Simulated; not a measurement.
**Run report: C2H7GeN, molecular dynamics**

C2H7GeN, computed with RKS revPBE-d4/def2-SVP.

The geometry comes from this level: PBE0-D4/def2-TZVP.

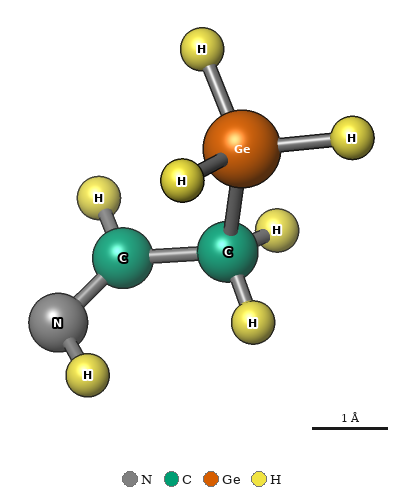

*The input geometry (ball-and-stick view, seen at a tilt). Sticks mark near contacts.*

Bond lengths as drawn: C–C 1.49 Å, C–Ge 1.98 Å, C–H 1.09 to 1.10 Å, C–N 1.27 Å, Ge–H 1.54 Å and H–N 1.02 Å.

### Input file
```yaml
crystal:
  periodic: [false, false, false]
  atoms:
    - {symbol: N, position_ang: [0.374317, 2.267434, 0.100144]}
    - {symbol: C, position_ang: [0.178766, 1.167917, 0.694542]}
    - {symbol: C, position_ang: [0.672133, -0.181935, 0.313482]}
    - {symbol: Ge, position_ang: [-0.768104, -1.242458, -0.527789]}
    - {symbol: H, position_ang: [0.972756, 2.135084, -0.718640]}
    - {symbol: H, position_ang: [-0.455157, 1.199657, 1.587613]}
    - {symbol: H, position_ang: [0.999933, -0.739661, 1.194958]}
    - {symbol: H, position_ang: [1.503744, -0.118464, -0.392543]}
    - {symbol: H, position_ang: [-1.982824, -1.295669, 0.412124]}
    - {symbol: H, position_ang: [-1.170958, -0.579685, -1.853424]}
    - {symbol: H, position_ang: [-0.259205, -2.669322, -0.789966]}
basis:
  gaussian: {orbitals: def2-SVP}
hamiltonian: {xc: {name: revPBE}, dispersion: d4}
md: {timestep: 2 fs, n_steps: 30, ensemble: nve, temperature: 700, initial_velocities: maxwell_boltzmann, seed: 204}
```

Hardware: 4 threads of Arm Neoverse V1, 23 GiB of memory available, shared host.

Run as:
```bash
dft run in.yaml --threads 4 --pin off --events-out ev --progress --plain --max-ram 10444MiB
```

### What the program printed
```
Functional definition: revPBE
  name "revPBE"
  cite "Zhang & Yang, Phys. Rev. Lett. 80, 890 (1998) doi:10.1103/PhysRevLett.80.890"
  cite "Perdew, Burke & Ernzerhof, Phys. Rev. Lett. 77, 3865 (1996) doi:10.1103/PhysRevLett.77.3865"
  parameter kappa = 1.245
  parameter beta = 0.06672455060314922
  exchange = pbe_x(kappa = kappa, mu = beta*pi^2/3)
  correlation = pbe_c(beta = beta)
1245 factors; their error is unknown
mean field evaluation 1: about -60171.5256 eV, gradient 6.2e1 eV
mean field evaluation 2: about -60135.8977 eV, gradient 1.3e2 eV
mean field evaluation 4: about -60179.4022 eV, gradient 2.1e1 eV
mean field evaluation 8: about -60180.3979 eV, gradient 6.8e-2 eV
mean field evaluation 16: about -60180.3245 eV, gradient 1.1e-4 eV
mean field -60180.32449954 eV, -2211.5861336691 hartree, gradient 1.7e-5 eV, S^2 0.000000; 0 other end points of the search recorded, 0 dependent functions left out
the calculation of the forces begins
reference -60180.32454462 eV, -2211.5861353256 hartree; 29, 29 occupied and 80, 80 virtual orbitals, 1245 factors
md step     0: t =     0.00 fs  T =   700.0 K  F+E_penalty+E_count = -60180.96568105 eV  E_kin = 0.814338 eV  conserved = -60180.15134305 eV  (29 SCF iters)
these checks for a lower state are left out or cut short: starts, cluster_reference, orbital_swaps, neighbouring_geometries, increment
1245 factors; their error is unknown
mean field -60180.16180687 eV, -2211.5801548236 hartree, gradient 2.3e-5 eV, S^2 0.000000; 0 other end points of the search recorded, 0 dependent functions left out
the calculation of the forces begins
reference -60180.16185156 eV, -2211.5801564662 hartree; 29, 29 occupied and 80, 80 virtual orbitals, 1245 factors
md step     1: t =     2.00 fs  T =   597.2 K  F+E_penalty+E_count = -60180.80824815 eV  E_kin = 0.694785 eV  conserved = -60180.11346275 eV  (29 SCF iters, 7 dispersion substeps)
[... from here on the SCF iterations and repeated set-up lines of each step are left out, up to the last step ...]
md step     2: t =     4.00 fs  T =   473.8 K  F+E_penalty+E_count = -60180.67906851 eV  E_kin = 0.551228 eV  conserved = -60180.12784060 eV  (29 SCF iters, 7 dispersion substeps)
md step     3: t =     6.00 fs  T =   330.7 K  F+E_penalty+E_count = -60180.49698023 eV  E_kin = 0.384743 eV  conserved = -60180.11223756 eV  (31 SCF iters, 7 dispersion substeps)
md step     4: t =     8.00 fs  T =   293.5 K  F+E_penalty+E_count = -60180.45555444 eV  E_kin = 0.341428 eV  conserved = -60180.11412693 eV  (31 SCF iters, 7 dispersion substeps)
md step     5: t =    10.00 fs  T =   316.1 K  F+E_penalty+E_count = -60180.50085572 eV  E_kin = 0.367680 eV  conserved = -60180.13317581 eV  (32 SCF iters, 7 dispersion substeps)
md step     6: t =    12.00 fs  T =   317.2 K  F+E_penalty+E_count = -60180.48631072 eV  E_kin = 0.369016 eV  conserved = -60180.11729468 eV  (32 SCF iters, 7 dispersion substeps)
md step     7: t =    14.00 fs  T =   321.5 K  F+E_penalty+E_count = -60180.50290170 eV  E_kin = 0.373956 eV  conserved = -60180.12894547 eV  (32 SCF iters, 7 dispersion substeps)
md step     8: t =    16.00 fs  T =   274.2 K  F+E_penalty+E_count = -60180.43103985 eV  E_kin = 0.319043 eV  conserved = -60180.11199716 eV  (31 SCF iters, 7 dispersion substeps)
md step     9: t =    18.00 fs  T =   300.7 K  F+E_penalty+E_count = -60180.47472563 eV  E_kin = 0.349819 eV  conserved = -60180.12490650 eV  (32 SCF iters, 7 dispersion substeps)
md step    10: t =    20.00 fs  T =   318.9 K  F+E_penalty+E_count = -60180.48518334 eV  E_kin = 0.371029 eV  conserved = -60180.11415461 eV  (31 SCF iters, 7 dispersion substeps)
md step    11: t =    22.00 fs  T =   372.6 K  F+E_penalty+E_count = -60180.56676176 eV  E_kin = 0.433481 eV  conserved = -60180.13328068 eV  (32 SCF iters, 7 dispersion substeps)
md step    12: t =    24.00 fs  T =   385.7 K  F+E_penalty+E_count = -60180.57324258 eV  E_kin = 0.448709 eV  conserved = -60180.12453395 eV  (32 SCF iters, 7 dispersion substeps)
md step    13: t =    26.00 fs  T =   400.4 K  F+E_penalty+E_count = -60180.58275063 eV  E_kin = 0.465744 eV  conserved = -60180.11700696 eV  (32 SCF iters, 7 dispersion substeps)
md step    14: t =    28.00 fs  T =   456.0 K  F+E_penalty+E_count = -60180.66796906 eV  E_kin = 0.530512 eV  conserved = -60180.13745742 eV  (32 SCF iters, 7 dispersion substeps)
md step    15: t =    30.00 fs  T =   447.1 K  F+E_penalty+E_count = -60180.63027652 eV  E_kin = 0.520124 eV  conserved = -60180.11015277 eV  (31 SCF iters, 7 dispersion substeps)
md step    16: t =    32.00 fs  T =   465.0 K  F+E_penalty+E_count = -60180.67567504 eV  E_kin = 0.540913 eV  conserved = -60180.13476245 eV  (30 SCF iters, 7 dispersion substeps)
md step    17: t =    34.00 fs  T =   421.4 K  F+E_penalty+E_count = -60180.60931945 eV  E_kin = 0.490274 eV  conserved = -60180.11904564 eV  (30 SCF iters, 7 dispersion substeps)
md step    18: t =    36.00 fs  T =   423.1 K  F+E_penalty+E_count = -60180.61384033 eV  E_kin = 0.492236 eV  conserved = -60180.12160474 eV  (30 SCF iters, 7 dispersion substeps)
md step    19: t =    38.00 fs  T =   426.8 K  F+E_penalty+E_count = -60180.63266978 eV  E_kin = 0.496543 eV  conserved = -60180.13612714 eV  (31 SCF iters, 7 dispersion substeps)
md step    20: t =    40.00 fs  T =   388.2 K  F+E_penalty+E_count = -60180.56223205 eV  E_kin = 0.451602 eV  conserved = -60180.11062965 eV  (30 SCF iters, 7 dispersion substeps)
md step    21: t =    42.00 fs  T =   370.1 K  F+E_penalty+E_count = -60180.56292352 eV  E_kin = 0.430605 eV  conserved = -60180.13231871 eV  (30 SCF iters, 7 dispersion substeps)
md step    22: t =    44.00 fs  T =   293.0 K  F+E_penalty+E_count = -60180.45599811 eV  E_kin = 0.340828 eV  conserved = -60180.11517026 eV  (31 SCF iters, 7 dispersion substeps)
md step    23: t =    46.00 fs  T =   273.1 K  F+E_penalty+E_count = -60180.44550543 eV  E_kin = 0.317694 eV  conserved = -60180.12781132 eV  (32 SCF iters, 7 dispersion substeps)
md step    24: t =    48.00 fs  T =   202.1 K  F+E_penalty+E_count = -60180.35094442 eV  E_kin = 0.235168 eV  conserved = -60180.11577660 eV  (32 SCF iters, 7 dispersion substeps)
md step    25: t =    50.00 fs  T =   219.3 K  F+E_penalty+E_count = -60180.38101102 eV  E_kin = 0.255145 eV  conserved = -60180.12586557 eV  (31 SCF iters, 7 dispersion substeps)
md step    26: t =    52.00 fs  T =   246.3 K  F+E_penalty+E_count = -60180.41456886 eV  E_kin = 0.286573 eV  conserved = -60180.12799620 eV  (31 SCF iters, 7 dispersion substeps)
md step    27: t =    54.00 fs  T =   251.5 K  F+E_penalty+E_count = -60180.40272135 eV  E_kin = 0.292576 eV  conserved = -60180.11014560 eV  (30 SCF iters, 7 dispersion substeps)
md step    28: t =    56.00 fs  T =   354.5 K  F+E_penalty+E_count = -60180.54848891 eV  E_kin = 0.412430 eV  conserved = -60180.13605865 eV  (31 SCF iters, 7 dispersion substeps)
md step    29: t =    58.00 fs  T =   368.8 K  F+E_penalty+E_count = -60180.53587457 eV  E_kin = 0.428988 eV  conserved = -60180.10688657 eV  (32 SCF iters, 7 dispersion substeps)
these checks for a lower state are left out or cut short: starts, cluster_reference, orbital_swaps, neighbouring_geometries, increment
1245 factors; their error is unknown
mean field -60180.02129260 eV, -2211.5749910197 hartree, gradient 1.7e-5 eV, S^2 0.000000; 0 other end points of the search recorded, 0 dependent functions left out
the calculation of the forces begins
reference -60180.02133654 eV, -2211.5749926344 hartree; 29, 29 occupied and 80, 80 virtual orbitals, 1245 factors
1245 factors; their error is unknown
mean field evaluation 256: about -60180.0962 eV, gradient 4.5e-1 eV
mean field -60180.02129260 eV, -2211.5749910197 hartree, gradient 2.5e-5 eV, S^2 0.000000; 1 other end points of the search recorded, 0 dependent functions left out
the calculation of the forces begins
reference -60180.02133654 eV, -2211.5749926344 hartree; 29, 29 occupied and 80, 80 virtual orbitals, 1245 factors
md step    30: t =    60.00 fs  T =   466.0 K  F+E_penalty+E_count = -60180.67730132 eV  E_kin = 0.542154 eV  conserved = -60180.13514693 eV  (30 SCF iters, 7 dispersion substeps)
```

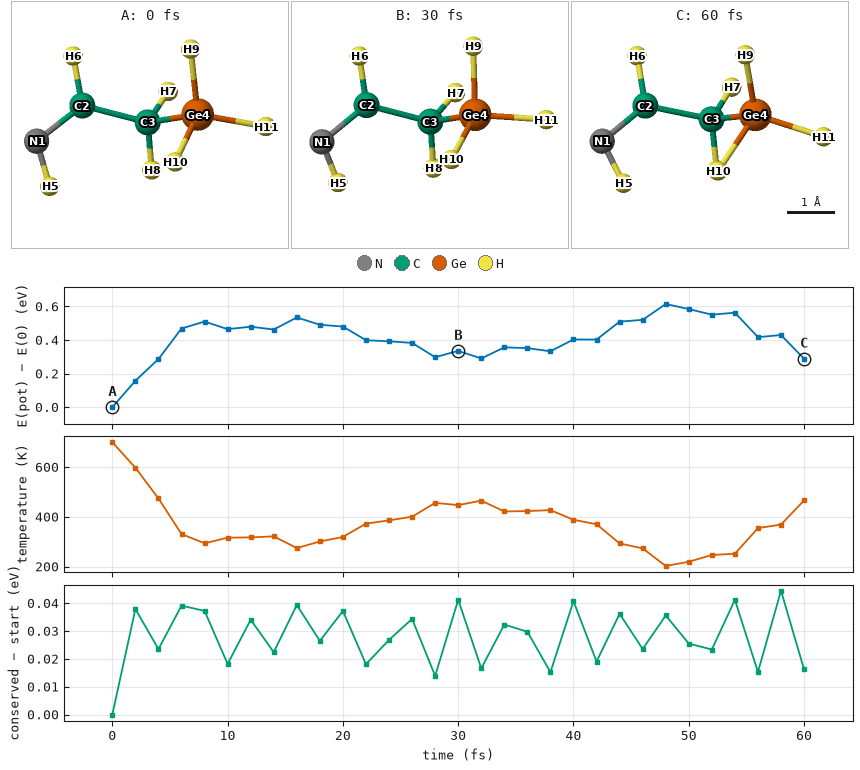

*Frames of the molecular dynamics (ball-and-stick, seen at a tilt) above the curves, on which the letters mark them.*

The trajectory kept here has 31 frames over 60 fs. The temperature starts at 700 K, ranges from 202 to 700 K and averages 351 K over the second half. The potential energy ends 0.288 eV above its first value. The conserved quantity stays within 0.044 eV. After an unweighted best fit of the last frame on the first, the root-mean-square displacement is 0.32 Å, and H5 has moved furthest (0.59 Å).

```
Total energy: -60180.67734525 eV, -2211.5991005099 hartree
Atom 0 at     0.166479     2.147132    -0.043898 Å, force    -0.001861    -1.516733     1.289954 eV/Å
Atom 1 at     0.244388     1.088425     0.718638 Å, force     0.122576     0.309151     0.163608 eV/Å
Atom 2 at     0.798011    -0.296111     0.451279 Å, force     0.082875     0.533273    -2.086831 eV/Å
Atom 3 at    -0.762442    -1.187178    -0.522379 Å, force     0.815778     0.827862    -1.192544 eV/Å
Atom 4 at     0.610912     1.833278    -0.910147 Å, force     0.326831     0.265424    -0.922321 eV/Å
Atom 5 at    -0.183599     1.095045     1.736086 Å, force    -0.325964     0.596713     0.281187 eV/Å
Atom 6 at     1.082954    -0.856690     1.336709 Å, force     0.276242    -0.165510     0.602547 eV/Å
Atom 7 at     1.643941    -0.251863    -0.331085 Å, force    -0.826036    -0.268708     0.870890 eV/Å
Atom 8 at    -2.091850    -1.141714     0.230413 Å, force    -0.208941     0.019326     0.259827 eV/Å
Atom 9 at    -0.755222    -0.177626    -1.766005 Å, force    -0.350997    -0.437355     0.437857 eV/Å
Atom 10 at    -0.500555    -2.572258    -1.173102 Å, force     0.089498    -0.163443     0.295828 eV/Å
Dipole moment:     0.160351    -0.527196     0.074704 e Å
```

### Trajectory as extended XYZ (Å, eV, eV/Å), 9 of the 31 frames kept, from step=0 to step=30
```
11
Properties=species:S:1:pos:R:3:forces:R:3 step=0 time_fs=0.0 energy=-60180.96568 temperature=700.0
N     0.3743    2.2674    0.1001   -0.2135   1.3786  -0.1039
C     0.1788    1.1679    0.6945    0.0541  -0.6182   0.1745
C     0.6721   -0.1819    0.3135   -0.2019  -0.0992  -0.0098
Ge   -0.7681   -1.2425   -0.5278   -0.0451  -0.0799  -0.0337
H     0.9728    2.1351   -0.7186    0.3828  -0.1118  -0.5205
H    -0.4552    1.1997    1.5876   -0.3849  -0.0263   0.5455
H     0.9999   -0.7397    1.1950    0.1648  -0.3278   0.4366
H     1.5037   -0.1185   -0.3925    0.4273   0.0184  -0.3714
H    -1.9828   -1.2957    0.4121   -0.1967  -0.0013   0.1552
H    -1.1710   -0.5797   -1.8534   -0.0669   0.1154  -0.2210
H    -0.2592   -2.6693   -0.7900    0.0800  -0.2478  -0.0516
11
Properties=species:S:1:pos:R:3:forces:R:3 step=4 time_fs=8.0 energy=-60180.45555 temperature=293.5
N     0.3554    2.2338    0.0852    0.1387  -1.6622  -1.0831
C     0.1633    1.0835    0.6692   -0.4974   2.8254   0.4347
C     0.6297   -0.2165    0.3108    2.7250  -0.1228  -1.7469
Ge   -0.7533   -1.2116   -0.5212   -1.3799  -1.1512  -0.9217
H     0.8625    1.9310   -0.8196   -0.0946   0.9316   0.9877
H    -0.4996    1.0614    1.5412   -0.2537   0.3621   0.7166
H     0.9027   -0.8072    1.1627    0.1007  -0.7454   1.2072
H     1.5977   -0.1694   -0.2938   -0.8924  -0.0349   0.1238
H    -1.9180   -1.1147    0.5334    0.1893  -0.4340  -0.1790
H    -1.4320   -0.7175   -1.8711    0.5515   0.0010   0.4098
H    -0.0199   -2.5886   -0.7445   -0.5874   0.0303   0.0507
11
Properties=species:S:1:pos:R:3:forces:R:3 step=8 time_fs=16.0 energy=-60180.43104 temperature=274.2
N     0.3238    2.1653    0.0552    0.6890   2.1044  -2.0078
C     0.1177    1.1002    0.6864    1.0371  -1.9634   0.4751
C     0.6834   -0.2759    0.3008    0.8532   1.5749   0.7398
Ge   -0.7485   -1.1902   -0.5204   -0.9075  -1.5429  -0.1755
H     0.9550    2.0619   -0.8365   -1.0579  -0.1927   1.7187
H    -0.5142    1.1061    1.6275    0.2105   0.1346  -0.5375
H     0.7478   -0.9081    1.2289    0.6163   0.2197  -0.4576
H     1.6258   -0.2277   -0.3486   -0.8326  -0.0599   0.9040
H    -1.8053   -1.1642    0.6030   -0.2780  -0.2418   0.0580
H    -1.4451   -0.7867   -1.8026   -0.0026   0.4437  -0.5692
H    -0.0736   -2.5674   -0.6889   -0.3275  -0.4765  -0.1480
11
Properties=species:S:1:pos:R:3:forces:R:3 step=11 time_fs=22.0 energy=-60180.56676 temperature=372.6
N     0.2930    2.1564    0.0181   -0.7738   0.4356   1.3781
C     0.1157    1.0766    0.7055    1.7174   0.5485  -1.1506
C     0.7365   -0.2740    0.3218   -2.1142   0.3818   2.2724
Ge   -0.7506   -1.1826   -0.5221   -0.8711  -1.9073   0.0420
H     0.9975    2.0770   -0.7097    0.3454  -0.5048  -0.7568
H    -0.5124    1.1985    1.6151   -0.1860  -0.5518  -0.1368
H     0.8262   -0.9618    1.2069    0.3466   0.3938  -0.2672
H     1.6117   -0.2750   -0.2742    1.4440   0.3475  -0.8770
H    -1.8070   -1.2997    0.6569    0.1019   0.2070  -0.5089
H    -1.3891   -0.7061   -1.8567    0.1591   0.2300   0.1540
H    -0.2633   -2.6903   -0.6976   -0.1693   0.4196  -0.1491
11
Properties=species:S:1:pos:R:3:forces:R:3 step=15 time_fs=30.0 energy=-60180.63028 temperature=447.1
N     0.2480    2.1564   -0.0039   -1.0072  -0.2807   1.9013
C     0.1728    1.0682    0.6942   -0.4417   0.6946   0.0780
C     0.7764   -0.2534    0.3942    0.2008   0.0432  -1.4702
Ge   -0.7589   -1.1849   -0.5251    0.1821  -0.6155  -0.0607
H     0.9496    1.9394   -0.6632    1.6472   0.0326  -2.1023
H    -0.5601    1.0665    1.5079   -0.3447  -0.0011   0.5866
H     1.0711   -0.9067    1.1964   -0.0718  -0.4235   1.2657
H     1.6933   -0.1774   -0.2290   -0.2178   0.0934  -0.3525
H    -1.8328   -1.3618    0.5510   -0.4722   0.4677   0.2394
H    -1.2348   -0.4964   -1.8312    0.0439   0.1349   0.1840
H    -0.5554   -2.6939   -0.7994    0.4815  -0.1455  -0.2692
11
Properties=species:S:1:pos:R:3:forces:R:3 step=19 time_fs=38.0 energy=-60180.63267 temperature=426.8
N     0.2245    2.1402   -0.0169   -0.4149   0.3097   0.5184
C     0.2026    1.0800    0.7000   -0.9872  -0.7964   0.0756
C     0.8304   -0.2549    0.4420    0.5603   0.5909  -2.0166
Ge   -0.7673   -1.1941   -0.5273    0.1224   0.2976   0.3603
H     0.8612    1.9990   -0.8056    0.5967   0.0229  -0.4168
H    -0.5860    0.9596    1.4816    0.1972   0.7440   0.3939
H     1.1743   -0.7381    1.3686    0.0991  -0.3369   0.0202
H     1.6764   -0.0477   -0.3333   -0.8503  -0.8400   1.0379
H    -2.0105   -1.1692    0.4654    0.4503   0.0351  -0.3124
H    -1.0418   -0.1894   -1.7114    0.0341  -0.3788   0.2147
H    -0.6144   -2.6805   -1.0310    0.1922   0.3520   0.1247
11
Properties=species:S:1:pos:R:3:forces:R:3 step=22 time_fs=44.0 energy=-60180.45600 temperature=293.0
N     0.2097    2.1322   -0.0251    0.6328   0.2315  -0.8016
C     0.1923    1.0668    0.7102    0.0861   0.8304  -0.8118
C     0.8691   -0.2525    0.4440   -2.0518  -0.4071   1.4832
Ge   -0.7721   -1.2000   -0.5262    1.0767   1.5019  -0.2242
H     0.8483    2.1175   -0.9174   -0.9566  -0.5890   1.7183
H    -0.5200    1.1344    1.5921    0.5826  -0.2412  -0.3509
H     1.2245   -0.6574    1.4410   -0.1835  -0.2623  -0.9155
H     1.6243   -0.1777   -0.3127    1.0291   0.0631  -0.6858
H    -2.0308   -0.9893    0.3221   -0.2128  -0.3338   0.3128
H    -0.9097   -0.0417   -1.6167    0.0055  -0.7057   0.0973
H    -0.5640   -2.5889   -1.1805   -0.0080  -0.0879   0.1782
11
Properties=species:S:1:pos:R:3:forces:R:3 step=26 time_fs=52.0 energy=-60180.41457 temperature=246.3
N     0.1829    2.1316   -0.0236    0.8987   0.7277  -1.7197
C     0.1914    1.0823    0.6929    1.5618  -0.6688   0.5898
C     0.8613   -0.2601    0.4531   -2.0390  -0.5099   0.4949
Ge   -0.7712   -1.1984   -0.5244    0.8197   1.0652   0.2871
H     0.8054    1.9874   -0.8884   -0.9227   0.0451   0.7727
H    -0.2664    1.2225    1.6758   -0.6460  -0.3965   0.5576
H     1.2540   -0.7624    1.3516   -0.3739  -0.0528   0.3963
H     1.6540   -0.3155   -0.2665    0.7826   0.4197  -1.1278
H    -2.1122   -0.9355    0.2536    0.3359  -0.4972  -0.0282
H    -0.7503   -0.0730   -1.5677   -0.2787   0.0229  -0.6034
H    -0.5009   -2.5287   -1.2831   -0.1385  -0.1552   0.3805
11
Properties=species:S:1:pos:R:3:forces:R:3 step=30 time_fs=60.0 energy=-60180.67730 temperature=466.0
N     0.1665    2.1471   -0.0439   -0.0019  -1.5167   1.2900
C     0.2444    1.0884    0.7186    0.1226   0.3092   0.1636
C     0.7980   -0.2961    0.4513    0.0829   0.5333  -2.0868
Ge   -0.7624   -1.1872   -0.5224    0.8158   0.8279  -1.1925
H     0.6109    1.8333   -0.9101    0.3268   0.2654  -0.9223
H    -0.1836    1.0950    1.7361   -0.3260   0.5967   0.2812
H     1.0830   -0.8567    1.3367    0.2762  -0.1655   0.6025
H     1.6439   -0.2519   -0.3311   -0.8260  -0.2687   0.8709
H    -2.0918   -1.1417    0.2304   -0.2089   0.0193   0.2598
H    -0.7552   -0.1776   -1.7660   -0.3510  -0.4374   0.4379
H    -0.5006   -2.5723   -1.1731    0.0895  -0.1634   0.2958
```

### Results in brief

- outcome: finished
- mean temperature over the second half: 351 K
- trajectory: 30 steps, 60 fs
- ensemble: nve
- temperature in the input: 700 K
- time step: 2 fs
- potential energy (last step): −60180.6773 eV
- mean-field energy (last step): −60180.0213 eV
- dispersion energy (last step): −0.6560 eV
- SCF solution under orbital rotations (last step): stable
- largest force (length of the vector) (last step): 2.155 eV/Å
- dipole moment (last step): 2.67 D
- wall time: 36 s (CPU time 2.3 min)
- peak memory: 0.16 GiB

### Remarks

So short a trajectory is not equilibrated.
